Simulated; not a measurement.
**Molecular dynamics, with input and output: C₂Cl₂F₆Ge (part 1 of 2)**

System: C₂Cl₂F₆Ge.
Method: RKS BLYP-d3bj/def2-SVP.

The geometry comes from this level: PBE0-D4/def2-TZVP.

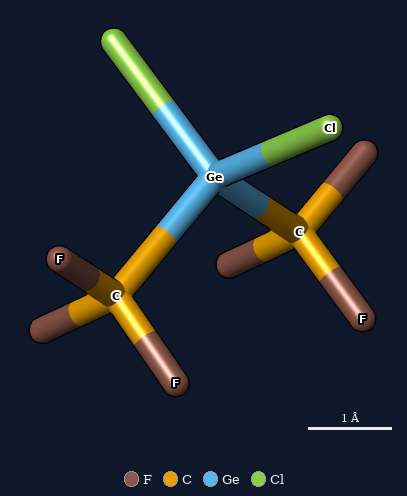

The structure as given in the input (stick view, seen at a tilt). Sticks mark near contacts.

Input file:
```yaml
crystal:
  periodic: [false, false, false]
  atoms:
    - {symbol: F, position_ang: [2.151044, -0.396739, 0.800360]}
    - {symbol: C, position_ang: [1.673752, 0.172426, -0.309322]}
    - {symbol: F, position_ang: [1.792856, -0.706555, -1.307439]}
    - {symbol: F, position_ang: [2.434614, 1.228042, -0.593783]}
    - {symbol: Ge, position_ang: [-0.253241, 0.704062, -0.059632]}
    - {symbol: Cl, position_ang: [-0.372074, 2.078990, 1.547006]}
    - {symbol: Cl, position_ang: [-0.953753, 1.571343, -1.860401]}
    - {symbol: C, position_ang: [-1.402532, -0.892486, 0.374469]}
    - {symbol: F, position_ang: [-2.677163, -0.541960, 0.537392]}
    - {symbol: F, position_ang: [-0.985857, -1.478740, 1.499509]}
    - {symbol: F, position_ang: [-1.342247, -1.795282, -0.607560]}
basis:
  gaussian: {orbitals: def2-SVP}
hamiltonian: {xc: {name: BLYP}, dispersion: d3bj}
md: {timestep: 2 fs, n_steps: 50, ensemble: nvt_nose_hoover, temperature: 700, initial_velocities: maxwell_boltzmann, seed: 644}
```

Run on 4 CPU threads, shared host.

Launched with:
```bash
dft run in.yaml --threads 4 --pin off --events-out ev --progress --plain --max-ram 46080MiB --backend cuda --devices 0, --max-vram 37GiB
```

What the program printed:
```
Functional definition: BLYP
  name "BLYP"
  cite "Becke, Phys. Rev. A 38, 3098 (1988) doi:10.1103/PhysRevA.38.3098"
  cite "Lee, Yang & Parr, Phys. Rev. B 37, 785 (1988) doi:10.1103/PhysRevB.37.785"
  parameter beta = 0.0042
  parameter a = 0.04918
  parameter b = 0.132
  parameter c = 0.2533
  parameter d = 0.349
  exchange = b88_x(beta = beta)
  correlation = lyp_c(a = a, b = b, c = c, d = d)
1945 factors; their error is unknown
mean field evaluation 1: about -99906.6428 eV, gradient 5.7e1 eV
mean field evaluation 2: about -99896.2452 eV, gradient 1.0e2 eV
mean field evaluation 4: about -99911.2139 eV, gradient 3.0e0 eV
mean field evaluation 8: about -99911.2341 eV, gradient 1.3e-1 eV
mean field evaluation 16: about -99911.0897 eV, gradient 1.8e-4 eV
mean field -99911.08968309 eV, -3671.6648236847 hartree, gradient 7.1e-5 eV, S^2 0.000000; 0 other end points of the search recorded, 0 dependent functions left out
the calculation of the forces begins
reference -99911.08998568 eV, -3671.6648348046 hartree; 66, 66 occupied and 114, 114 virtual orbitals, 1945 factors
md step     0: t =     0.00 fs  T =   700.0 K  F+E_penalty+E_count = -99911.81171406 eV  E_kin = 0.814338 eV  conserved = -99910.99737607 eV  (28 SCF iters)
these checks for a lower state are left out or cut short: starts, cluster_reference, orbital_swaps, neighbouring_geometries, increment
1945 factors; their error is unknown
mean field -99910.94229651 eV, -3671.6594073278 hartree, gradient 8.3e-6 eV, S^2 0.000000; 0 other end points of the search recorded, 0 dependent functions left out
the calculation of the forces begins
reference -99910.94259820 eV, -3671.6594184145 hartree; 66, 66 occupied and 114, 114 virtual orbitals, 1945 factors
md step     1: t =     2.00 fs  T =   579.9 K  F+E_penalty+E_count = -99911.66927090 eV  E_kin = 0.674667 eV  conserved = -99910.99461548 eV  (30 SCF iters)
[... from here on the SCF iterations and repeated set-up lines of each step are left out, up to the last step ...]
md step     2: t =     4.00 fs  T =   435.6 K  F+E_penalty+E_count = -99911.49704126 eV  E_kin = 0.506701 eV  conserved = -99910.99044016 eV  (30 SCF iters)
md step     3: t =     6.00 fs  T =   319.7 K  F+E_penalty+E_count = -99911.35948468 eV  E_kin = 0.371938 eV  conserved = -99910.98784141 eV  (30 SCF iters)
md step     4: t =     8.00 fs  T =   265.8 K  F+E_penalty+E_count = -99911.29690148 eV  E_kin = 0.309263 eV  conserved = -99910.98823003 eV  (30 SCF iters)
md step     5: t =    10.00 fs  T =   272.1 K  F+E_penalty+E_count = -99911.30541674 eV  E_kin = 0.316502 eV  conserved = -99910.98993600 eV  (30 SCF iters)
md step     6: t =    12.00 fs  T =   317.9 K  F+E_penalty+E_count = -99911.35934863 eV  E_kin = 0.369819 eV  conserved = -99910.99119187 eV  (30 SCF iters)
md step     7: t =    14.00 fs  T =   384.6 K  F+E_penalty+E_count = -99911.43691982 eV  E_kin = 0.447397 eV  conserved = -99910.99212779 eV  (30 SCF iters)
md step     8: t =    16.00 fs  T =   456.7 K  F+E_penalty+E_count = -99911.52075568 eV  E_kin = 0.531307 eV  conserved = -99910.99336110 eV  (30 SCF iters)
md step     9: t =    18.00 fs  T =   516.8 K  F+E_penalty+E_count = -99911.59018344 eV  E_kin = 0.601188 eV  conserved = -99910.99458119 eV  (30 SCF iters)
md step    10: t =    20.00 fs  T =   548.3 K  F+E_penalty+E_count = -99911.62531887 eV  E_kin = 0.637847 eV  conserved = -99910.99502706 eV  (29 SCF iters)
md step    11: t =    22.00 fs  T =   544.0 K  F+E_penalty+E_count = -99911.61767476 eV  E_kin = 0.632838 eV  conserved = -99910.99453113 eV  (29 SCF iters)
md step    12: t =    24.00 fs  T =   508.3 K  F+E_penalty+E_count = -99911.57301267 eV  E_kin = 0.591353 eV  conserved = -99910.99353486 eV  (29 SCF iters)
md step    13: t =    26.00 fs  T =   453.2 K  F+E_penalty+E_count = -99911.50556506 eV  E_kin = 0.527204 eV  conserved = -99910.99236173 eV  (30 SCF iters)
md step    14: t =    28.00 fs  T =   393.7 K  F+E_penalty+E_count = -99911.43301198 eV  E_kin = 0.457951 eV  conserved = -99910.99108042 eV  (30 SCF iters)
md step    15: t =    30.00 fs  T =   346.2 K  F+E_penalty+E_count = -99911.37473864 eV  E_kin = 0.402796 eV  conserved = -99910.98988536 eV  (30 SCF iters)
md step    16: t =    32.00 fs  T =   326.0 K  F+E_penalty+E_count = -99911.34857448 eV  E_kin = 0.379236 eV  conserved = -99910.98919663 eV  (31 SCF iters)
md step    17: t =    34.00 fs  T =   341.3 K  F+E_penalty+E_count = -99911.36447007 eV  E_kin = 0.397025 eV  conserved = -99910.98938087 eV  (30 SCF iters)
md step    18: t =    36.00 fs  T =   389.4 K  F+E_penalty+E_count = -99911.41905376 eV  E_kin = 0.453018 eV  conserved = -99910.99043572 eV  (31 SCF iters)
md step    19: t =    38.00 fs  T =   456.8 K  F+E_penalty+E_count = -99911.49582360 eV  E_kin = 0.531375 eV  conserved = -99910.99189316 eV  (30 SCF iters)
md step    20: t =    40.00 fs  T =   524.6 K  F+E_penalty+E_count = -99911.57227071 eV  E_kin = 0.610309 eV  conserved = -99910.99311762 eV  (30 SCF iters)
md step    21: t =    42.00 fs  T =   576.8 K  F+E_penalty+E_count = -99911.62940685 eV  E_kin = 0.671055 eV  conserved = -99910.99382876 eV  (30 SCF iters)
md step    22: t =    44.00 fs  T =   603.3 K  F+E_penalty+E_count = -99911.65597563 eV  E_kin = 0.701869 eV  conserved = -99910.99434337 eV  (30 SCF iters)
md step    23: t =    46.00 fs  T =   596.9 K  F+E_penalty+E_count = -99911.64429064 eV  E_kin = 0.694440 eV  conserved = -99910.99504099 eV  (30 SCF iters)
md step    24: t =    48.00 fs  T =   550.6 K  F+E_penalty+E_count = -99911.58581599 eV  E_kin = 0.640501 eV  conserved = -99910.99535623 eV  (30 SCF iters)
md step    25: t =    50.00 fs  T =   465.0 K  F+E_penalty+E_count = -99911.48026727 eV  E_kin = 0.540950 eV  conserved = -99910.99378352 eV  (30 SCF iters)
md step    26: t =    52.00 fs  T =   364.6 K  F+E_penalty+E_count = -99911.35605589 eV  E_kin = 0.424175 eV  conserved = -99910.99011661 eV  (30 SCF iters)
md step    27: t =    54.00 fs  T =   296.1 K  F+E_penalty+E_count = -99911.27017703 eV  E_kin = 0.344408 eV  conserved = -99910.98717326 eV  (30 SCF iters)
md step    28: t =    56.00 fs  T =   295.8 K  F+E_penalty+E_count = -99911.26731751 eV  E_kin = 0.344147 eV  conserved = -99910.98759363 eV  (30 SCF iters)
md step    29: t =    58.00 fs  T =   361.4 K  F+E_penalty+E_count = -99911.34269329 eV  E_kin = 0.420428 eV  conserved = -99910.99024158 eV  (30 SCF iters)
md step    30: t =    60.00 fs  T =   460.5 K  F+E_penalty+E_count = -99911.45581948 eV  E_kin = 0.535756 eV  conserved = -99910.99269831 eV  (30 SCF iters)
md step    31: t =    62.00 fs  T =   557.9 K  F+E_penalty+E_count = -99911.56471096 eV  E_kin = 0.648993 eV  conserved = -99910.99432332 eV  (30 SCF iters)
md step    32: t =    64.00 fs  T =   626.8 K  F+E_penalty+E_count = -99911.63869320 eV  E_kin = 0.729234 eV  conserved = -99910.99516989 eV  (30 SCF iters)
md step    33: t =    66.00 fs  T =   652.0 K  F+E_penalty+E_count = -99911.65989566 eV  E_kin = 0.758465 eV  conserved = -99910.99492674 eV  (30 SCF iters)
md step    34: t =    68.00 fs  T =   631.9 K  F+E_penalty+E_count = -99911.62747906 eV  E_kin = 0.735161 eV  conserved = -99910.99372436 eV  (30 SCF iters)
md step    35: t =    70.00 fs  T =   578.1 K  F+E_penalty+E_count = -99911.55579390 eV  E_kin = 0.672469 eV  conserved = -99910.99228646 eV  (31 SCF iters)
md step    36: t =    72.00 fs  T =   506.1 K  F+E_penalty+E_count = -99911.46412936 eV  E_kin = 0.588776 eV  conserved = -99910.99121063 eV  (30 SCF iters)
md step    37: t =    74.00 fs  T =   429.0 K  F+E_penalty+E_count = -99911.36768891 eV  E_kin = 0.499070 eV  conserved = -99910.99057518 eV  (31 SCF iters)
md step    38: t =    76.00 fs  T =   355.2 K  F+E_penalty+E_count = -99911.27600094 eV  E_kin = 0.413177 eV  conserved = -99910.99005900 eV  (30 SCF iters)
md step    39: t =    78.00 fs  T =   292.2 K  F+E_penalty+E_count = -99911.19743737 eV  E_kin = 0.339922 eV  conserved = -99910.98927504 eV  (31 SCF iters)
md step    40: t =    80.00 fs  T =   251.2 K  F+E_penalty+E_count = -99911.14469258 eV  E_kin = 0.292222 eV  conserved = -99910.98818983 eV  (30 SCF iters)
md step    41: t =    82.00 fs  T =   246.4 K  F+E_penalty+E_count = -99911.13462007 eV  E_kin = 0.286664 eV  conserved = -99910.98746091 eV  (30 SCF iters)
md step    42: t =    84.00 fs  T =   286.8 K  F+E_penalty+E_count = -99911.17800766 eV  E_kin = 0.333674 eV  conserved = -99910.98806796 eV  (30 SCF iters)
md step    43: t =    86.00 fs  T =   364.7 K  F+E_penalty+E_count = -99911.26537965 eV  E_kin = 0.424278 eV  conserved = -99910.99018863 eV  (30 SCF iters)
md step    44: t =    88.00 fs  T =   453.8 K  F+E_penalty+E_count = -99911.36467576 eV  E_kin = 0.527948 eV  conserved = -99910.99272535 eV  (30 SCF iters)
md step    45: t =    90.00 fs  T =   522.0 K  F+E_penalty+E_count = -99911.43713155 eV  E_kin = 0.607224 eV  conserved = -99910.99429997 eV  (30 SCF iters)
md step    46: t =    92.00 fs  T =   547.5 K  F+E_penalty+E_count = -99911.45760553 eV  E_kin = 0.636880 eV  conserved = -99910.99443745 eV  (29 SCF iters)
md step    47: t =    94.00 fs  T =   525.9 K  F+E_penalty+E_count = -99911.42234863 eV  E_kin = 0.611850 eV  conserved = -99910.99365381 eV  (29 SCF iters)
md step    48: t =    96.00 fs  T =   466.0 K  F+E_penalty+E_count = -99911.34264063 eV  E_kin = 0.542153 eV  conserved = -99910.99245596 eV  (29 SCF iters)
md step    49: t =    98.00 fs  T =   384.1 K  F+E_penalty+E_count = -99911.23790106 eV  E_kin = 0.446860 eV  conserved = -99910.99065796 eV  (29 SCF iters)
these checks for a lower state are left out or cut short: starts, cluster_reference, orbital_swaps, neighbouring_geometries, increment
1945 factors; their error is unknown
mean field -99910.43958933 eV, -3671.6409331796 hartree, gradient 1.2e-5 eV, S^2 0.000000; 0 other end points of the search recorded, 0 dependent functions left out
the calculation of the forces begins
reference -99910.43989354 eV, -3671.6409443593 hartree; 66, 66 occupied and 114, 114 virtual orbitals, 1945 factors
1945 factors; their error is unknown
mean field evaluation 416: about -99889.7475 eV, gradient 1.2e2 eV
mean field -99910.43958933 eV, -3671.6409331796 hartree, gradient 1.2e-5 eV, S^2 0.000000; 1 other end points of the search recorded, 0 dependent functions left out
the calculation of the forces begins
reference -99910.43989354 eV, -3671.6409443593 hartree; 66, 66 occupied and 114, 114 virtual orbitals, 1945 factors
md step    50: t =   100.00 fs  T =   305.1 K  F+E_penalty+E_count = -99911.13721263 eV  E_kin = 0.354921 eV  conserved = -99910.98821376 eV  (31 SCF iters)
```

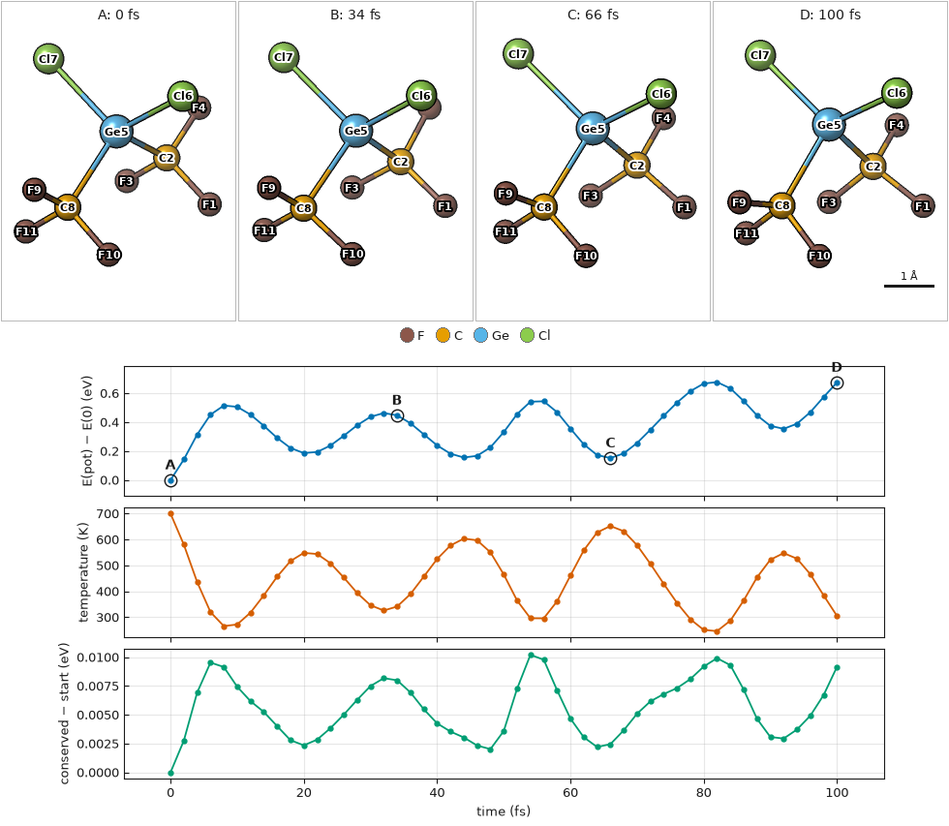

Frames of the molecular dynamics (ball-and-stick, seen at a tilt) above the curves, on which the letters mark them. The trajectory kept here has 51 frames over 100 fs. The temperature starts at 700 K, ranges from 246 to 700 K and averages 432 K over the second half. The potential energy ends 0.675 eV above its first value. The conserved quantity stays within 0.01 eV. After an unweighted best fit of the last frame on the first, the root-mean-square displacement is 0.27 Å, and F4 has moved furthest (0.46 Å).

```
Total energy: -99911.13751685 eV, -3671.6665815429 hartree
Atom 0 at     2.250214    -0.352603     0.798965 Å, force    -0.452626    -0.047804     1.547764 eV/Å
Atom 1 at     1.633509     0.059129    -0.306445 Å, force     1.896075     0.921621    -0.840571 eV/Å
Atom 2 at     1.539906    -1.007641    -1.091547 Å, force    -1.013735    -0.989677    -0.790760 eV/Å
Atom 3 at     2.609748     0.835365    -0.937442 Å, force    -1.216644     0.654869     0.208596 eV/Å
Atom 4 at    -0.302780     0.885342    -0.037394 Å, force     1.204697    -1.375418     1.138084 eV/Å
Atom 5 at    -0.505017     2.174625     1.699309 Å, force     0.064826     0.014623    -0.177829 eV/Å
Atom 6 at    -0.967703     1.690213    -1.851931 Å, force    -0.398868     0.590146    -0.990356 eV/Å
Atom 7 at    -1.298222    -0.859999     0.332061 Å, force    -0.934123    -2.460425    -0.174043 eV/Å
Atom 8 at    -2.632865    -0.885538     0.411235 Å, force    -1.394837     1.696461    -0.102998 eV/Å
Atom 9 at    -0.925243    -1.541557     1.417571 Å, force     1.409169     0.660182     2.064046 eV/Å
Atom 10 at    -1.045536    -1.781454    -0.630320 Å, force     0.836066     0.335423    -1.881933 eV/Å
Dipole moment:    -0.123142     0.326947    -0.015389 e Å
```

Trajectory as extended XYZ (Å, eV, eV/Å), 19 of the 51 frames kept, from step=0 to step=50:
```
11
Properties=species:S:1:pos:R:3:forces:R:3 step=0 time_fs=0.0 energy=-99911.81171 temperature=700.0
F     2.1510   -0.3967    0.8004    0.2766  -0.4679   0.9937
C     1.6738    0.1724   -0.3093   -0.4993   0.1781   0.0591
F     1.7929   -0.7066   -1.3074   -0.0381  -0.7400  -0.8568
F     2.4346    1.2280   -0.5938    0.5437   0.9634  -0.2341
Ge   -0.2532    0.7041   -0.0596    0.2712  -0.7422   0.0643
Cl   -0.3721    2.0790    1.5470   -0.0564   0.6323   0.7312
Cl   -0.9538    1.5713   -1.8604   -0.3215   0.4015  -0.8214
C    -1.4025   -0.8925    0.3745    0.2723   0.4454  -0.1124
F    -2.6772   -0.5420    0.5374   -1.0475   0.4130   0.1152
F    -0.9859   -1.4787    1.4995    0.4559  -0.4031   0.9565
F    -1.3422   -1.7953   -0.6076    0.1432  -0.6807  -0.8952
11
Properties=species:S:1:pos:R:3:forces:R:3 step=3 time_fs=6.0 energy=-99911.35948 temperature=319.7
F     2.1266   -0.3793    0.7857    0.6536  -1.1697   2.2470
C     1.6264    0.1461   -0.2928    0.4946   1.6754  -0.9448
F     1.7466   -0.7171   -1.2857   -0.1411  -1.2850  -1.3101
F     2.4247    1.2115   -0.6109   -0.0646   0.5508  -0.1098
Ge   -0.2445    0.7162   -0.0654    0.2850  -0.6490   0.7111
Cl   -0.3825    2.0717    1.5450   -0.0426   0.7522   0.8631
Cl   -0.9408    1.5539   -1.8257   -0.6277   0.8052  -1.6490
C    -1.3698   -0.8464    0.3674    0.8434  -0.9635  -0.4381
F    -2.6166   -0.5891    0.5135   -3.7486   1.8952   0.4924
F    -0.9949   -1.4593    1.4777    1.3914  -0.5986   1.9034
F    -1.3419   -1.7706   -0.5966    0.9565  -1.0131  -1.7653
11
Properties=species:S:1:pos:R:3:forces:R:3 step=6 time_fs=12.0 energy=-99911.35935 temperature=317.9
F     2.1124   -0.3810    0.8080    0.0334  -0.4532   0.9065
C     1.5950    0.1610   -0.2997    1.9366   0.2930  -0.4411
F     1.6977   -0.7491   -1.2860   -0.1895  -0.4717  -0.5348
F     2.4142    1.2051   -0.6302   -0.2104   0.2410  -0.1142
Ge   -0.2346    0.7253   -0.0679    0.0644  -0.2632   1.2131
Cl   -0.3934    2.0716    1.5513   -0.0255   0.6770   0.7873
Cl   -0.9339    1.5443   -1.8069   -0.8232   1.0326  -2.1196
C    -1.3209   -0.8276    0.3505   -1.4869  -2.0633   0.3162
F    -2.6170   -0.6039    0.4977   -1.9500   1.8411   0.2934
F    -0.9799   -1.4498    1.4880    1.3550  -0.1886   1.0403
F    -1.3247   -1.7634   -0.6161    1.2962  -0.6446  -1.3470
```

Time and hardware: the run behind this (11 atoms in its input) took 40 s on one NVIDIA H100 GPU, with 4 threads of AMD EPYC 7R13. The machine and GPU were shared with other jobs. The program was a development build.
